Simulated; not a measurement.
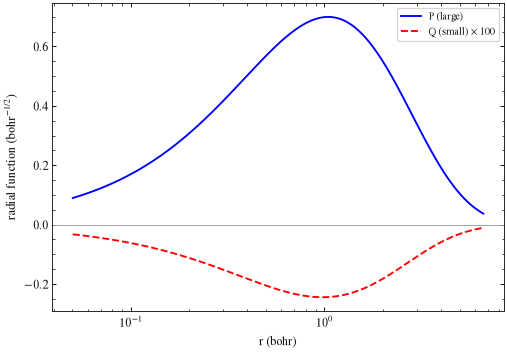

The neutral hydrogen atom in the configuration 1s1. All numbers are computed, not measured: Dirac Kohn-Sham, AM05, spin-unpolarised, spherical densities, finite nucleus (the in-house radial solver).

The plot shows the large and small radial components of the 1s1/2 spinor.

Describe it and give its main numbers.

Answer. The spinor has κ = −1: the large component has l = 0 and 0 radial nodes, the small one has l = 1. The small component carries 0.0012 % of the norm; ⟨r⟩ = 1.65 bohr and the eigenvalue is −6.33 eV.

Time and hardware: the run behind this took 0.02 s (wall time) on one thread of Arm Neoverse V2. The host was shared with other jobs, which can slow a run.
